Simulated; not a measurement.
## Single-point calculation, with input and output: Ti

Ti (Fm-3m, 1 atom in the cell), computed with DFT, PBE, dispersion d3bj, plane waves, PAW, PAW set soft_1, Ueff = 6 eV on Ti d, no spin polarisation.

The structure derives from an entry of the Crystallography Open Database. Figures and captions count atoms from 1; the log counts them from 0 in places.

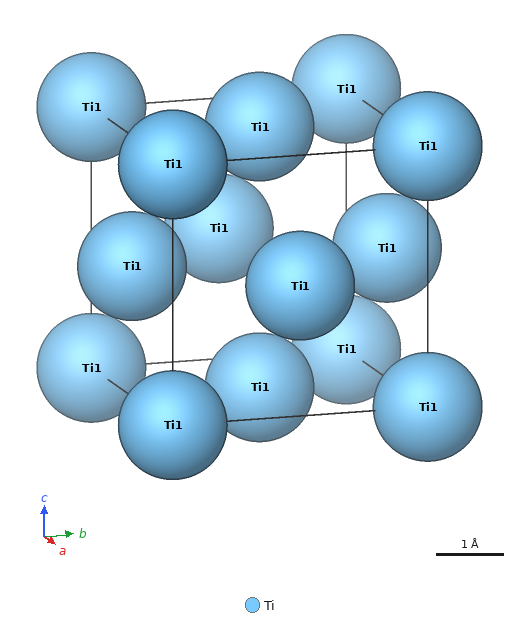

Fig. 1: The input geometry (spheres-only view of the cell 4 times as large as that of the calculation, set on its symmetry axes, seen slightly off an axis; atoms are numbered from 1 in the order of the input). An atom can appear more than once, as a periodic image.

Input:
```yaml
crystal:
  lattice:
    - [0.0, 2.0187761202, 2.0187761202]
    - [2.0187761202, 0.0, 2.0187761202]
    - [2.0187761202, 2.0187761202, 0.0]
  atoms:
    - { symbol: Ti, position: [0.0, 0.0, 0.0] }
kpoints:
  mp_grid: { grid: [18, 18, 18] }
hamiltonian:
  xc: pbe
  pseudopotentials: { kind: paw, paw: { folder: soft_1 } }
  dispersion: d3bj
  hubbard: { sites: [{ species: Ti, l: d, u_eff: 6.0 }], double_counting: fll }
scf:
  occupations: { method: gaussian, width: 0.1 }
output:
  forces: true
  eigenvalues: true
  stress: true
```

Run on 2 threads of Arm Neoverse V1, 24 GiB of memory available, shared host.

Launched with:
```bash
dft run input.yaml --threads 2 --pin off --max-ram 6144MiB --backend cpu --events-out ev --progress --plain --runs-dir out
```

Log:
```
Ti: projections on atomic orbitals take those of the free atom [Ne] 3s2 3p6 3d2 4s2, of charge +0.00 (hamiltonian.pseudopotentials.projection_atoms); the dataset's partial waves leave at most 4.5e-7 of an orbital's norm unspanned inside its sphere
Engine: dft, aarch64-unknown-linux-gnu
Pseudopotentials: kind: paw
Pseudopotential: Ti, paw, valence charge 12, recommended cutoff 420 eV (normal), [file]
Functional definition: PBE
  parameter kappa = 0.804
  parameter beta = 0.06672455060314922
  exchange = pbe_x(kappa = kappa, mu = beta*pi^2/3)
  correlation = pbe_c(beta = beta)
Crystal: 1 atoms, lattice volume = 16.455 Å³
Basis set: ecut = 420 eV, 331 PW (Γ), exchange–correlation on 40×40×40 points (8 copies of the dense FFT grid, shifted against one another)
Bands: 10, of which v1, the nominal top of the filled ones, is band 6 counted from 1 (5 counted from 0)
Symmetry: 48 space group operations
Space group: Fm-3m (ITA 225), of the structure as read, at distance tolerance 2.5e-5 Å
k-points: 195 of 5832
Non-local potential: Ti, projectors of the file, l = 0: 3, l = 1: 2, l = 2: 3, l = 3: 1
PAW form: soft (Blöchl's): semilocal exchange-correlation on the pseudo side does not see the compensation charge
PAW one-centre angular grid: Ti, 590 points (default); XC on 64 Gauss nodes
Initial density: superposition of atomic densities (chi_scale 0.1, normalization cell)
Initial wavefunctions: pseudopotential atomic-orbital guess
Functional: x = pbe(κ = 0.804, μ = 0.2195149727645171), c = pbe(β = 0.06672455060314922)
SCF iter   1: F=—  HF=-2494.133714 eV  |F-HF|=—  |Δ(HF+E_count)|=         —  Δρ=8.35e-2  dr2=1.20e0  ethr=3.10e-3  ⟨swp⟩=4.3  Hψ=9833  notcnv=0
preconditioner: auto → none  [metal: Δε(μ)=0.007 eV  Ē_g=5.024 eV  σ=0.100 eV  W_gap=0.04  n_scr=0 (ndim 8)  ℏωp=18.3 eV  f_vac=0.000  D(μ)=1.21/eV (n_scr^D=14)]
SCF iter   2: F=—  HF=-2493.938041 eV  |F-HF|=—  |Δ(HF+E_count)|=   1.96e-1  Δρ=2.64e-2  dr2=5.13e-2  ethr=3.10e-3  ⟨swp⟩=2.0  Hψ=5319  notcnv=0  defer=15
SCF iter   3: F=—  HF=-2493.987590 eV  |F-HF|=—  |Δ(HF+E_count)|=   4.95e-2  Δρ=9.49e-3  dr2=5.64e-3  ethr=4.28e-4  ⟨swp⟩=2.1  Hψ=3753  notcnv=0  defer=15
SCF iter   4: F=—  HF=-2494.026858 eV  |F-HF|=—  |Δ(HF+E_count)|=   3.93e-2  Δρ=3.97e-3  dr2=1.25e-3  ethr=4.70e-5  ⟨swp⟩=2.0  Hψ=2965  notcnv=0  defer=15
SCF iter   5: F=—  HF=-2494.036593 eV  |F-HF|=—  |Δ(HF+E_count)|=   9.74e-3  Δρ=3.39e-3  dr2=2.01e-3  ethr=1.04e-5  ⟨swp⟩=2.0  Hψ=4401  notcnv=0  defer=15
SCF iter   6: F=—  HF=-2494.035939 eV  |F-HF|=—  |Δ(HF+E_count)|=   6.54e-4  Δρ=5.40e-4  dr2=3.23e-5  ethr=1.04e-5  ⟨swp⟩=2.6  Hψ=3357  notcnv=0  defer=15
SCF iter   7: F=—  HF=-2494.036040 eV  |F-HF|=—  |Δ(HF+E_count)|=   1.01e-4  Δρ=1.70e-4  dr2=3.77e-6  ethr=2.69e-7  ⟨swp⟩=2.0  Hψ=2338  notcnv=0  defer=15
SCF iter   8: F=—  HF=-2494.036058 eV  |F-HF|=—  |Δ(HF+E_count)|=   1.77e-5  Δρ=2.30e-5  dr2=6.69e-8  ethr=8.33e-10  ⟨swp⟩=3.5  Hψ=7846  notcnv=0
SCF iter   9: F=-2494.036058 eV  HF=-2494.036058 eV  |F-HF|=1.16e-9  |Δ(HF+E_count)|=   4.34e-7  Δρ=3.60e-6  dr2=2.41e-9  ethr=5.57e-10  ⟨swp⟩=4.9  Hψ=7941  notcnv=0
SCF 1 converged in 9 iterations: F = -2494.036058 eV  dr2 = 2.41e-9
  greatest PAW one-centre occupation: 0.999 electrons in one spin orbital (limit 2), on the Ti atom at site 0 (counted from 0), in its partial waves of l = 0
```

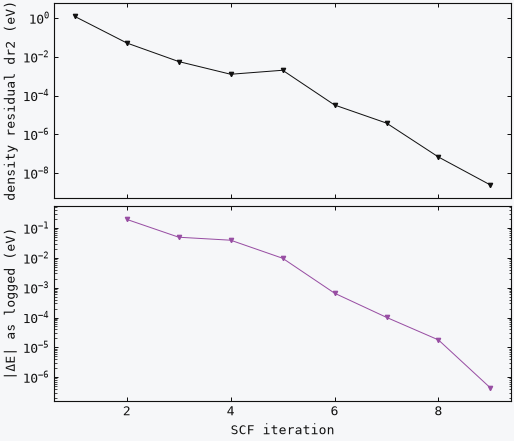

Fig. 2: Convergence of the self-consistent field: density residual dr2 and size of the energy change against the SCF iteration. The residual falls almost steadily, with no more than small rises.

```
SCF converged after 9 iterations
Free energy (F): -2494.036058 eV
Harris-Foulkes:  -2494.036058 eV  (|F-HF|=1.16e-9)
Internal energy: -2494.028832 eV  (E = F + TS)
E sigma→0 (E₀):  -2494.032445 eV
Entropy (-TS):   -0.007226 eV (-7.226 meV/atom)
Fermi energy:    14.729801 eV
--- Per-component energies (eV) ---
  E_band       = -147.845065
  E_kinetic    = 281.326680
  E_local      = -836.271055  (includes V_loc(G=0)·N_el)
  E_nonlocal   = 59.474508
  E_hartree    = 331.873513
  E_xc         = -116.735290
  E_vxc        = -146.219619  (∫ρ·V_xc dr)
  E_hubbard    = 5.923888  (on-site DFT+U / exact-exchange correction)
  E_vhub       = 3.251849  (the Hubbard potential's part of the band-sum identity)
  E_paw        = -1041.669941  (= ΣΔE_a)
  E_vpaw       = -173.156070  (= ΣTr[D̂ρ^β])
  E_aug_tail   = -0.000076  (compensation charges beyond the density's cutoff)
  E_ewald      = -1177.314294
  E_disp       = -0.636764  (pairwise vdW)
  E_smearing   = -0.007226  (= −TS)
  E_closure    = 0.000000  (closes the sum)
  Σ components = -2494.036058   (vs F -2494.036058, Δ=0.00e0)
--- Forces (eV/Å), atoms counted from 1 ---
  atom   1  Ti    -0.00000000     0.00000000    -0.00000000
  max |Σ_I F_I| component: 9.86e-32 eV/Å
--- Stress (GPa, compression-positive) ---
       15.217187      -0.000000      -0.000000
       -0.000000      15.217187       0.000000
        0.000000       0.000000      15.217187
  P = ⅓ Tr σ = 15.2172 GPa (152.172 kbar)
--- Band table (eV; the first three rows and the last of 195) ---
  k-point 0: bands = ["-43.0028", "-18.7876", "-18.7876", "-18.7876", "7.8303", "15.5211", "15.5211", "15.5211", "18.2658", "18.2658"]
  k-point 1: bands = ["-42.9984", "-18.8118", "-18.7906", "-18.7906", "7.9349", "15.4571", "15.5599", "15.5599", "18.2403", "18.2403"]
  k-point 2: bands = ["-42.9853", "-18.8812", "-18.7992", "-18.7992", "8.2422", "15.2812", "15.6666", "15.6666", "18.1772", "18.1772"]
  k-point 194: bands = ["-42.8004", "-19.3198", "-19.2421", "-19.0581", "13.9699", "14.0076", "14.5709", "17.8775", "18.6445", "22.1911"]
Occupation matrices written to [file]
```

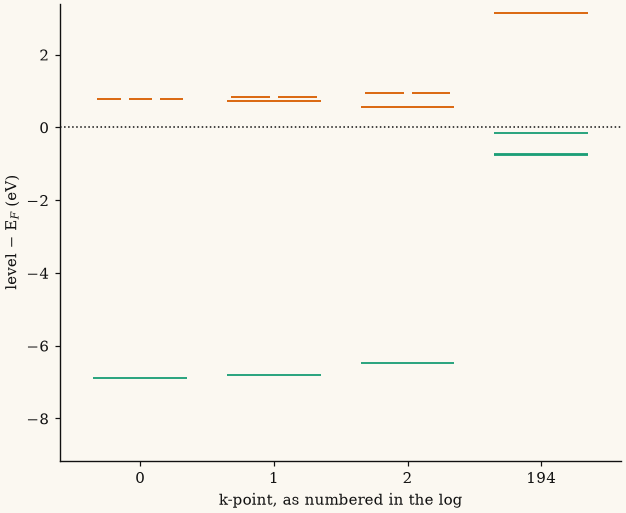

Fig. 3: Kohn–Sham levels near the Fermi level (dotted) at the few k-points that the log prints; levels within 0.02 eV of each other stand side by side. The system is metallic on the full mesh.

Key numbers:

| quantity | value |
| --- | --- |
| outcome | converged |
| space group (tolerance 0.01 Å) | Fm-3m (225) |
| electrons treated | 12 |
| free energy | −2494.0361 eV |
| Fermi energy | 14.730 eV |
| gap on the k-point mesh | none (metallic) |
| pressure | 15.22 GPa |
| largest force (length of the vector) | under 0.001 eV/Å |
| wall time | 2.1 s (CPU time 4.1 s) |
| peak memory | 0.3 GiB |

Settings chosen away from the usual ones: hamiltonian.hubbard set to {"sites": [{"species": "Ti", "l": "d", "u_eff": 6.0}], "double_counting": "fll"}; basis.ecutwfc removed. The cell is under a pressure of 15.2 GPa at this level, so it is not at its equilibrium volume.
